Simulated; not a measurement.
# InSe (model structure) sheet: optical absorption, part 2 of 2

Aim: how much light one layer of InSe (model structure) absorbs, and at which energies. The cell was made here by substitution or stacking, whether or not such a phase is known.

DFT, PBE, plane-wave PAW, default files, scalar-relativistic, independent-particle optical response without local fields.

So far: Set-up; Relaxation.

## Step 3: Ground state and bands

First the ground state: is it a metal or has it a gap?

This step: DFT, PBE, plane-wave PAW, default files, scalar-relativistic, ground state.

The cell differs from the one that the last finished run ended in (c 33.996 → 20.380 Å).

File input.yaml:

```yaml
crystal:
  lattice:
    - [4.0830832647, -5.8e-09, 0.0]
    - [2.0415416374, 3.5360538301, 0.0]
    - [0.0, 0.0, 20.38]
  atoms:
    - { symbol: In, position: [0.0, 0.0, 0.4306943564] }
    - { symbol: In, position: [0.0, 0.0, 0.5693056436] }
    - { symbol: Se, position: [0.6666666667, 0.6666666667, 0.6318699145] }
    - { symbol: Se, position: [0.6666666667, 0.6666666667, 0.3681300855] }
kpoints:
  mp_grid: { grid: [8, 8, 1] }
  band_path:
    path:
      - [0.0, 0.0, 0.0]
      - [0.0, -0.5, 0.0]
      - [0.33333333, -0.33333333, 0.0]
      - [0.0, 0.0, 0.0]
    npoints: 20
scf:
  occupations: { method: fermi_dirac, width: 0.05 }
  n_extra_bands: 8
hamiltonian:
  xc: pbe
  pseudopotentials: { kind: paw }
output:
  forces: true
  stress: true
  populations: true
  write_bands: true
  write_density: true
  write_potential: true
  elf: true
  volumetric_format: npy
```

Command:

```console
$ dft run input.yaml --threads 4 --pin off --max-ram 8192MiB --backend cpu --events-out ev --progress --plain --runs-dir out
```

Numbers of over 12 decimals in the logs are rounded to 6 here.

The log of the run:

```text
[...]
Crystal: 4 atoms, lattice volume = 294.246 Å³
Basis set: ecut = 420 eV, 5733 PW (Γ), exchange–correlation on 60×60×288 points (8 copies of the dense FFT grid, shifted against one another)
Bands: 37, of which v1, the nominal top of the filled ones, is band 29 counted from 1 (28 counted from 0)
Symmetry: 12 space group operations
[...]
k-points: 10 of 64 (time reversal used)
[...]
SCF iter   1: F=—  HF=-22135.940742 eV  |F-HF|=—  |Δ(HF+E_count)|=         —  Δρ=1.39e-3  dr2=1.12e-2  ethr=1.77e-3  ⟨swp⟩=7.3  Hψ=1731  notcnv=0  defer=5
[...]
SCF iter   6: F=-22135.939689 eV  HF=-22135.939689 eV  |F-HF|=1.61e-7  |Δ(HF+E_count)|=   3.27e-6  Δρ=4.97e-6  dr2=8.36e-8  ethr=1.72e-10  ⟨swp⟩=15.4  Hψ=3157  notcnv=0
SCF 1 converged in 6 iterations: F = -22135.939689 eV  dr2 = 8.36e-8
[...]
NSCF: frozen V_eff on 61 k-points
WARN: The output density's exchange-correlation potential varies sharply where the density is thin. Do not read a vacuum level from v_tot or v_xc, or from such a field of the output density. On a cell that repeats whose density bears no net charge and no dipole along the vacuum's axis use v_es (v_loc + v_h of the components); under efield.dipole_correction with no amplitude use v_es + v_field, which holds any externa [...]
SCF converged after 6 iterations
Free energy (F): -22135.939689 eV
[...]
Internal energy: -22135.939689 eV  (E = F + TS)
E sigma→0 (E₀):  -22135.939689 eV
Entropy (-TS):   -0.000000 eV (-0.000 meV/atom)
Fermi energy:    -0.196173 eV
[...]
--- Forces (eV/Å), atoms counted from 1 ---
  atom   1  In     0.00000000     0.00000000     0.00281797
  atom   2  In     0.00000000     0.00000000    -0.00281797
  atom   3  Se    -0.00000000    -0.00000000     0.00209213
  atom   4  Se    -0.00000000    -0.00000000    -0.00209213
  max |Σ_I F_I| component: 9.25e-18 eV/Å
--- Stress (GPa, compression-positive) ---
        0.008863       0.000000       0.000000
        0.000000       0.008863       0.000000
        0.000000       0.000000       0.001720
  P = ⅓ Tr σ = 0.0065 GPa (0.065 kbar)
--- Band table (eV; the first three rows and the last of 10) ---
  k-point 0: bands = [... 25 lower, -1.5471, -1.4749, -1.4749, -1.0262, 0.4479, 1.6656, 3.9251, 3.9251, ... 4 higher]
  k-point 1: bands = [... 25 lower, -2.1496, -1.7221, -1.6300, -0.9587, 1.1035, 2.3184, 3.2681, 4.0679, ... 4 higher]
  k-point 2: bands = [... 25 lower, -2.6707, -2.0943, -1.9642, -1.0542, 1.5976, 1.8740, 3.7077, 3.8039, ... 4 higher]
  k-point 9: bands = [... 25 lower, -3.5515, -2.7706, -2.2590, -1.9583, 1.6974, 1.9326, 3.0853, 4.1134, ... 4 higher]
--- Löwdin populations: 4 sites ---
  site symbol       q [e]
     0     In     12.7483
     1     In     12.7483
     2     Se     16.1947
     3     Se     16.1947
  spilling = 0.001968 (of n_electrons = 58.000000)
```

Wall time 5.8 s (4 threads of Intel Xeon Platinum 8488C (Sapphire Rapids), shared host); peak memory 0.88 GiB.

Reading the cycles: dr2 is the Hartree energy of the density residual (eV), the measure of convergence; HF is the Harris–Foulkes estimate of the energy, which meets the free energy F at convergence.

Numbers from this step:

* free energy: -22135.9397 eV
* Fermi energy: -0.1962 eV
* gap by band count: 1.407 eV
* electrons: 58
* symmetry operations: 12
* gap on the path: 1.402 eV
* least direct gap on the path: 1.474 eV

There is a gap, 1.40 eV on the path, so no carriers' term is needed.

The electronic bands at the labelled points (eV, zero at the Fermi level; v1 is the highest filled band, c1 the lowest empty one):

```tsv
point	v4	v3	v2	v1	c1	c2	c3	c4
Γ	-1.35	-1.28	-1.28	-0.83	0.64	1.86	4.12	4.12
M	-2.34	-2.29	-2.17	-1.68	1.41	1.51	3.40	3.70
K	-3.50	-2.48	-2.04	-1.83	1.83	2.19	3.25	4.29
Γ	-1.35	-1.28	-1.28	-0.83	0.64	1.86	4.12	4.12
```

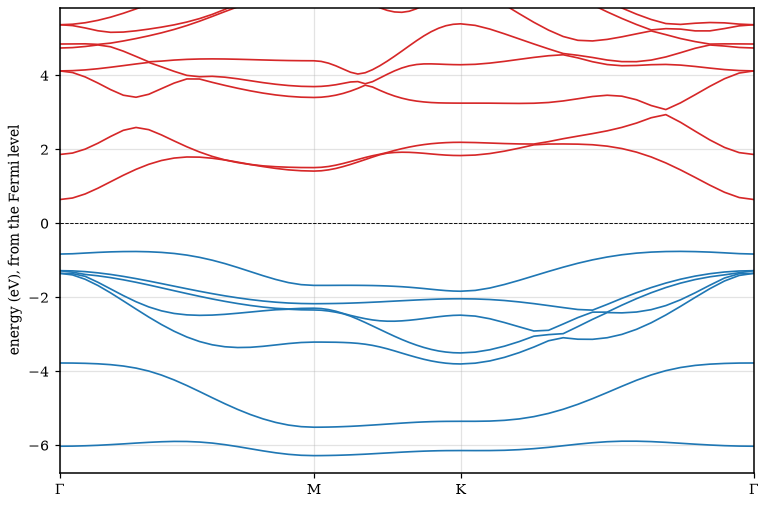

Electronic bands along the path; lines of filled and empty bands in two colours.

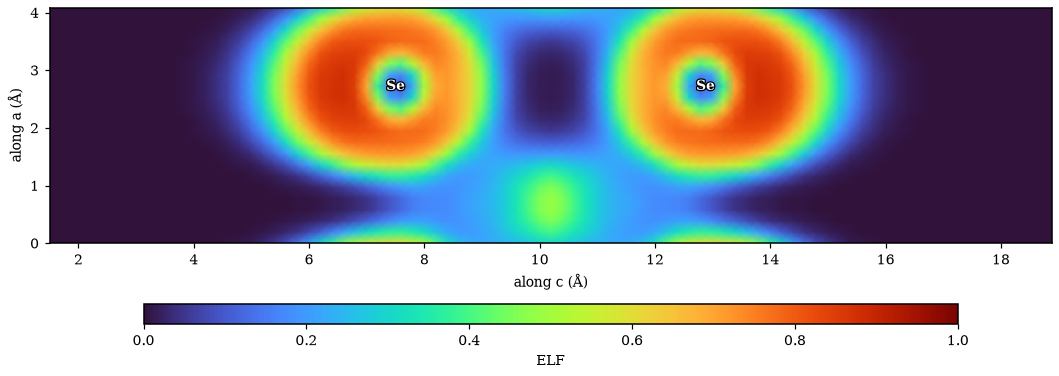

ELF in the ca plane at fractional y = 0.667, with atoms of Se within 0.2 Å of it. It is the smooth field of the valence electrons, not physical close to the nuclei. The far vacuum is left out of the map.

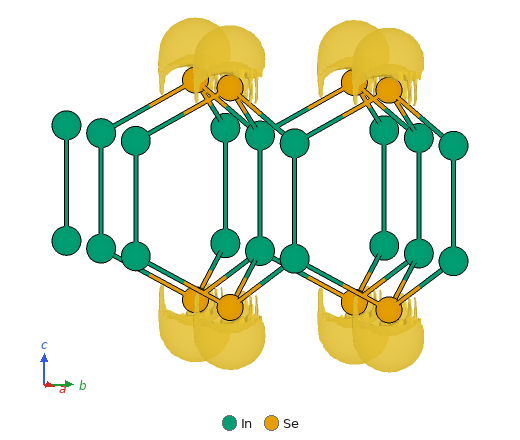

Surface of ELF = 0.8. 2×2×1 cells are drawn.

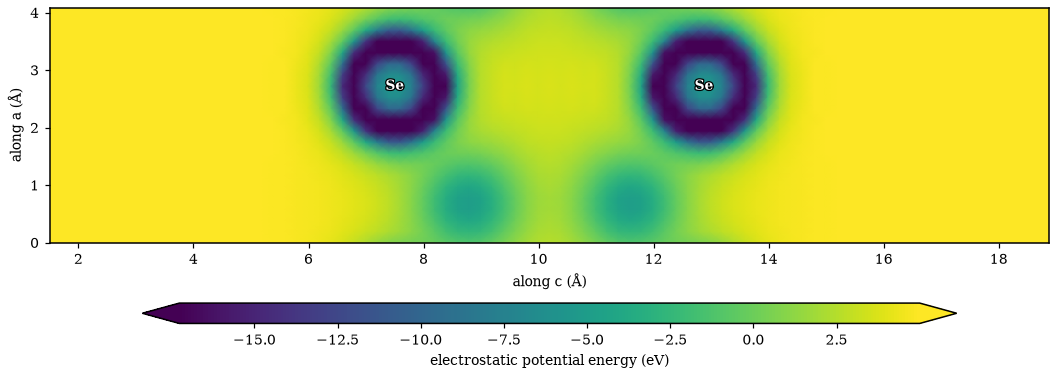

Electrostatic potential energy in the ca plane at fractional y = 0.667, with atoms of Se within 0.2 Å of it. With pseudopotentials it is smooth inside the atoms' cores, unlike the true potential. The far vacuum is left out of the map.

## Step 4: Spectrum

With the density converged, the vertical transitions are summed over the zone.

This step: DFT, PBE, plane-wave PAW, default files, scalar-relativistic, independent-particle optical response without local fields.

input.yaml, the sections that differ from step 3:

```yaml
kpoints:
  mp_grid: { grid: [8, 8, 1] }
scf:
  occupations: { method: fixed }
output:
  optics:
    e_range: [0, 15]
    de: 0.05
    sigma: 0.1
    nscf_kmesh: { grid: [15, 15, 1] }
    bands: { spectra_wanted_up_to: 15 }
# crystal, hamiltonian: as in step 3
```

The log of the run:

```text
[...]
Crystal: 4 atoms, lattice volume = 294.246 Å³
Basis set: ecut = 420 eV, 5733 PW (Γ)
Bands: 35, of which v1, the nominal top of the filled ones, is band 29 counted from 1 (28 counted from 0)
Symmetry: 12 space group operations
[...]
k-points: 10 of 64 (time reversal used)
[...]
SCF iter   1: F=—  HF=-22135.940463 eV  |F-HF|=—  |Δ(HF+E_count)|=         —  Δρ=1.38e-3  dr2=1.08e-2  ethr=1.77e-3  ⟨swp⟩=5.6  Hψ=1297  notcnv=0  defer=40
[...]
SCF iter  10: F=-22135.939669 eV  HF=-22135.939669 eV  |F-HF|=1.46e-11  |Δ(HF+E_count)|=  1.82e-11  Δρ=1.12e-8  dr2=4.36e-13  ethr=1.00e-12  ⟨swp⟩=12.4  Hψ=1367  notcnv=0
SCF 1 converged in 10 iterations: F = -22135.939669 eV  dr2 = 4.36e-13
[...]
output.optics: what the bands over the 91 summed would add to eps1, eps2 and the energy-loss function is held between a lower and an upper bound (7 Lanczos steps). eps1, eps2 and their loss function (loss_summed_bands) are given on every row as the summed bands alone make them. Along an axis, on a row where the two bounds hold the loss function to about 1 % of the greater of itself and 0.5 % of |1/eps|, its cell (loss_completed) is given, with the completed eps1 and eps2 that it is formed of (a cell that is left empty reads nan in the table and null in the record). The two bounds hold it so along every axis on all 301 rows up to 15.000 eV. [rest of the remark cut]
SCF converged after 10 iterations
Free energy (F): -22135.939669 eV
[...]
Internal energy: -22135.939669 eV  (E = F + TS)
E sigma→0 (E₀):  -22135.939669 eV
Fermi energy:    -0.958775 eV
[...]
--- Band table (eV; the first three rows and the last of 10) ---
  k-point 0: bands = [... 25 lower, -1.5471, -1.4748, -1.4748, -1.0262, 0.4478, 1.6655, 3.9251, 3.9251, ... 2 higher]
  k-point 1: bands = [... 25 lower, -2.1496, -1.7221, -1.6299, -0.9588, 1.1034, 2.3184, 3.2680, 4.0679, ... 2 higher]
  k-point 2: bands = [... 25 lower, -2.6707, -2.0943, -1.9641, -1.0542, 1.5976, 1.8739, 3.7076, 3.8039, ... 2 higher]
  k-point 9: bands = [... 25 lower, -3.5515, -2.7707, -2.2590, -1.9583, 1.6973, 1.9326, 3.0852, 4.1134, ... 2 higher]
```

The job ended after 44 s (4 threads; peak memory 1.6 GiB; 2.7 min of CPU time).

Read-outs, printed or worked out from the files:

```
static polarisability along x                         : 5.099 Å
onset (0.5 % absorbance, or the direct gap if higher) : 1.857 eV
strongest absorbance peak                             : 4.193 eV
peak absorbance                                       : 24.86 %
least direct gap on the mesh                          : 1.474 eV
bands summed                                          : 91
spectra valid up to                                   : 20.71 eV
program's estimate of the k-sum error in Im epsilon   : 0.11 %
electrons in the f-sum                                : 23.69
```

The absorbance of the free sheet, E ∥ x or y has structure finer than the step of the table below, so its rows give means over 0.5 eV, whole bins alone (the curve runs from 0 to 15 eV). Peaks (eV: height): 4.20: 24.8, 5.05: 16.6, 6.10: 21.5, 8.95: 9.60.

Absorbance of the free sheet, E ∥ x or y against photon energy; means over each step:

```tsv
photon energy (eV)	absorbance of the free sheet, E ∥ x or y (%)
1.5	0.00119
2.0	1.79
2.5	2.72
3.0	6.98
3.5	16.6
4.0	23.7
4.5	17.3
5.0	14.4
5.5	14.0
6.0	18.5
6.5	15.5
7.0	10.7
7.5	8.49
8.0	8.32
8.5	5.77
9.0	7.71
9.5	7.59
10.0	5.31
10.5	4.77
11.0	3.80
11.5	3.10
12.0	2.93
12.5	2.52
13.0	2.70
13.5	2.77
14.0	3.30
14.5	3.02
```

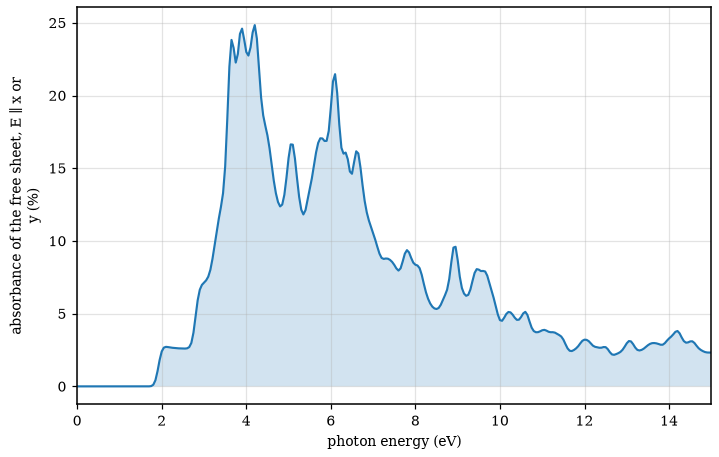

Absorbance of the free sheet, E ∥ x or y, plotted against photon energy.

The Im polarisability per area, E ∥ x or y has structure finer than the step of the table below, so its rows give means over 0.5 eV, whole bins alone (the curve runs from 0 to 15 eV). Peaks (eV: height): 3.65: 13.9, 6.10: 7.19.

The Im polarisability per area, E ∥ x or y by photon energy; means over each step:

```tsv
photon energy (eV)	Im polarisability per area, E ∥ x or y (Å)
1.5	0.00108
2.0	1.39
2.5	1.76
3.0	3.95
3.5	9.28
4.0	12.5
4.5	7.52
5.0	5.34
5.5	4.68
6.0	6.03
6.5	4.49
7.0	2.72
7.5	1.95
8.0	1.80
8.5	1.13
9.0	1.47
9.5	1.36
10.0	0.887
10.5	0.751
11.0	0.565
11.5	0.439
12.0	0.396
12.5	0.325
13.0	0.336
13.5	0.331
14.0	0.383
14.5	0.338
```

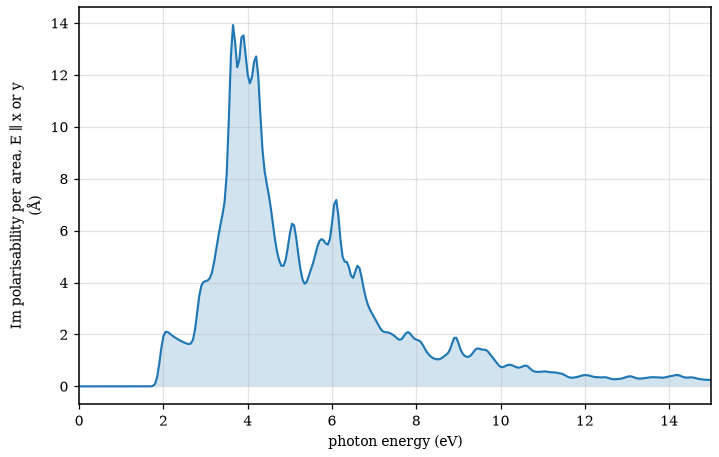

Im polarisability per area, E ∥ x or y against photon energy.

Table of Re polarisability per area, E ∥ x or y by photon energy:

```tsv
photon energy (eV)	Re polarisability per area, E ∥ x or y (Å)
0	5.10
1	5.48
2	7.67
3	8.66
4	1.54
5	-0.109
6	-0.304
7	-3.16
8	-2.13
9	-1.79
10	-1.60
11	-1.18
12	-0.884
13	-0.627
14	-0.515
15	-0.504
```

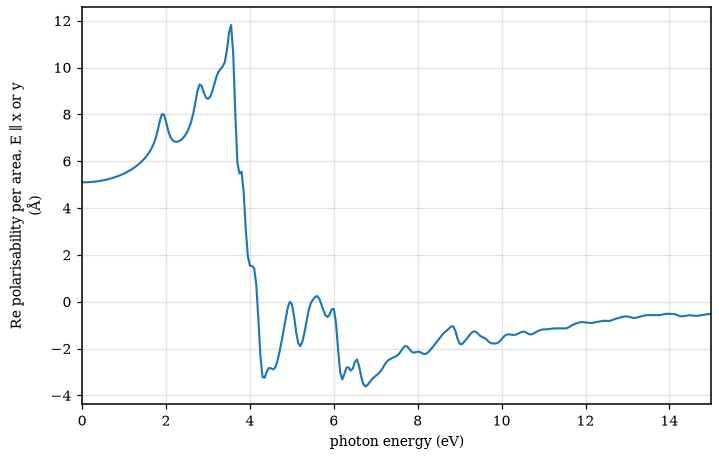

Re polarisability per area, E ∥ x or y against photon energy.

## Step 5: Static response with local fields

A static field by perturbation theory: the induced potential is included, and the Born charges come with it.

This step: DFT, PBE, plane-wave PAW, default files, scalar-relativistic, static field response by perturbation theory with local fields.

input.yaml, the sections that differ from step 4:

```yaml
crystal:
  lattice:
    - [4.0830832647, -5.8e-09, 0.0]
    - [2.0415416374, 3.5360538301, 0.0]
    - [0.0, 0.0, 20.38]
  atoms:
    - { symbol: In, position: [0.0, 0.0, 0.4306943564] }
    - { symbol: In, position: [0.0, 0.0, 0.5693056436] }
    - { symbol: Se, position: [0.6666666667, 0.6666666667, 0.6318699145] }
    - { symbol: Se, position: [0.6666666667, 0.6666666667, 0.3681300855] }
  periodic: [true, true, false]
dielectric: {}
# kpoints, scf, hamiltonian: as in step 4
# output: removed
```

The log of the run:

```text
[...]
Warning: crystal.symmetry: narrowed to the stabiliser of the run's FFT grids — unitary ops 12 → 6. A dielectric: run reduces its k-points by its symmetry operations and, unless it solves one direction alone, fills in the field directions that it does not solve by them, which is exact only for operations that map its FFT grids onto themselves: under any other, a row that it fills in would bear another direction's share of the grids' error, or an atom's Born charges a like atom's. Excluded: 6 operations. The run can therefore solve more perturbations, solve them on more k-points, or both, and cost more. [rest of the remark cut]
[...]
Crystal: 4 atoms, lattice volume = 498.833 Å³
Basis set: ecut = 420 eV, 9679 PW (Γ), exchange–correlation on 60×60×480 points (8 copies of the dense FFT grid, shifted against one another)
Bands: 35, of which v1, the nominal top of the filled ones, is band 29 counted from 1 (28 counted from 0)
Symmetry: 12 space group operations
k-points: 21 of 64 (irreducible under 2 space group operations, time reversal used)
[...]
SCF iter   1: F=—  HF=-22135.940442 eV  |F-HF|=—  |Δ(HF+E_count)|=         —  Δρ=1.05e-3  dr2=1.04e-2  ethr=1.77e-3  ⟨swp⟩=6.8  Hψ=2982  notcnv=0  defer=84
[...]
SCF iter   9: F=-22135.939672 eV  HF=-22135.939672 eV  |F-HF|=5.82e-11  |Δ(HF+E_count)|=   3.67e-9  Δρ=7.23e-8  dr2=2.26e-11  ethr=1.00e-12  ⟨swp⟩=19.2  Hψ=3962  notcnv=0
SCF 1 converged in 9 iterations: F = -22135.939672 eV  dr2 = 2.26e-11
[...]
DFPT response loops at Γ: preconditioner auto → none (the input reference at scf.mixing.eps_inf says where Resta's filter doesn't serve); β = 0.50; Broyden in place of MSR1
── the response to a field inside a basis, on 10×10×1 k-points: an SCF that follows is theirs, and a resumed run solves both again ──
Bands: 30, of which v1, the nominal top of the filled ones, is band 29 counted from 1 (28 counted from 0)
k-points: 30
[...]
Eigensolver: Dense (30 Hₖ)
SCF iter   1: F=—  HF=-22135.909409 eV  |F-HF|=—  |Δ(HF+E_count)|=         —  Δρ=5.93e-5  dr2=7.56e-6  ethr=1.00e-1
[...]
SCF iter   4: F=-22135.909417 eV  HF=-22135.909417 eV  |F-HF|=4.71e-8  |Δ(HF+E_count)|=   3.03e-8  Δρ=2.51e-6  dr2=9.21e-8  ethr=1.22e-9
SCF 1 converged in 4 iterations: F = -22135.909417 eV  dr2 = 9.21e-8
[...]
SCF converged after 9 iterations
Free energy (F): -22135.939672 eV
[...]
Internal energy: -22135.939672 eV  (E = F + TS)
E sigma→0 (E₀):  -22135.939672 eV
Fermi energy:    -5.939014 eV
[...]
--- Band table (eV; the first three rows and the last of 21) ---
  k-point 0: bands = [... 25 lower, -6.5273, -6.4551, -6.4551, -6.0065, -4.5324, -3.3147, -1.0551 (-1.0551°), -1.0551 (-1.0551°), ... 2 higher]
  k-point 1: bands = [... 25 lower, -7.1298, -6.7023, -6.6102, -5.9390, -3.8768, -2.6618, -1.7121 (-1.7121°), -0.9123 (-0.9123°), ... 2 higher]
  k-point 2: bands = [... 25 lower, -7.6509, -7.0745, -6.9444, -6.0345, -3.3827, -3.1063, -1.2726, -1.1766 (-1.1766°), ... 2 higher]
  k-point 20: bands = [... 25 lower, -8.2272, -8.0864, -7.3465, -6.5961, -3.0549, -3.0328, -1.9299, -0.6903, ... 2 higher]
  ° read free of the cell's end (the report's vacuum.weakly_bound_levels)
--- Dielectric response (ions clamped): 3 representative field directions + reference, inside a basis on a mesh of 100 k-points (Σ response iterations 18) ---
  ε∞ (high-frequency dielectric tensor):
        2.697528    -0.000000    -0.000000
       -0.000000     2.697528     0.000000
       -0.000000     0.000000     1.210512
  α∞ (the layer's polarisability for a field applied outside it; Å, Gaussian; ε∞ is over the cell's 34.550 Å):
        4.667190    -0.000000    -0.000000
       -0.000000     4.667190     0.000000
       -0.000000     0.000000     0.578784
  Born effective charges Z* (e; rows j = field, columns β = displacement):
    site 0:
         2.44524   -0.00000   -0.00000
        -0.00000    2.44524    0.00000
        -0.00000    0.00000    0.16860
    site 1:
         2.44524    0.00000   -0.00000
        -0.00000    2.44524   -0.00000
        -0.00000   -0.00000    0.16860
    site 2:
        -2.44524    0.00000    0.00000
         0.00000   -2.44524   -0.00000
         0.00000   -0.00000   -0.16860
    site 3:
        -2.44524    0.00000    0.00000
         0.00000   -2.44524    0.00000
         0.00000   -0.00000   -0.16860
  Z* charge neutrality: 5.764e-3 e pre-enforcement
  solved inside a basis spanned on kpoints, on 10×10×1 k-points transformed towards the longest dipole: ε∞ is read to err by 1.1e-2, Z* by 1.9e-2 e (field_mesh: kpoints solves on kpoints); Z* is corrected for what the basis lacks
```

It took 69 s on 4 threads; peak memory 2.4 GiB.

This step gave:

* static polarisability along x: 4.667 Å

Polarisability per area with local fields (Å):

```
4.67 0.00 0.00
0.00 4.67 0.00
0.00 0.00 0.58
```

Diagonal elements. Born, by row:

```tsv
atom	Z*xx (e)	Z*yy (e)	Z*zz (e)
In1	2.445	2.445	0.169
In2	2.445	2.445	0.169
Se3	-2.445	-2.445	-0.169
Se4	-2.445	-2.445	-0.169
```

The principal values of the polarisability per area with local fields are 0.58, 4.67 and 4.67 Å.

## Step 6: Summary of results

| Item | Value |
| --- | --- |
| gap on the path | 1.40 eV |
| least direct gap on the path | 1.47 eV |
| static polarisability along x | 5.10 Å |
| onset (0.5 % absorbance, or the direct gap if higher) | 1.86 eV |
| strongest absorbance peak | 4.19 eV |
| peak absorbance | 24.9 % |
| static polarisability along x (static response with local fields) | 4.67 Å |

At this level (PBE, independent particles) the InSe sheet has a static in-plane polarisability of 5.10 Å (4.67 Å with local fields) and absorbs 2.7 % of green light at normal incidence. The gap is indirect (1.40 eV), so absorption without phonons can begin only at the direct gap of 1.47 eV. In the base run the highest peak of the absorbance is 24.9 % of normally incident light, at 4.19 eV (E ∥ x, up to 15 eV). With local fields and the functional's kernel the static response is 4.67 against 5.10 for independent particles (-8 %). In the base spectrum excitons and phonon-assisted transitions are missing, and so are local fields; PBE gaps are as a rule too small, which pulls the onset down and the polarisability up. In the base run ε includes the program's bounded estimate of what the bands above those summed add. Spin-orbit coupling is left out although heavy atoms are present. In the base run the cell is 20.4 Å high, and the in-plane polarisability is (ε − 1) times that height over 4π; a run in another cell uses its own height.

[Logs are printed without paths, hosts, clocks, repeated set-up lines and the standing remarks that a program may print on its own settings, such as how far it seeks lower states.]

[Hosts, paths, dates, database ids (printed as entryN), source tags and the programs' standing remarks are cut or masked in the printed files.]
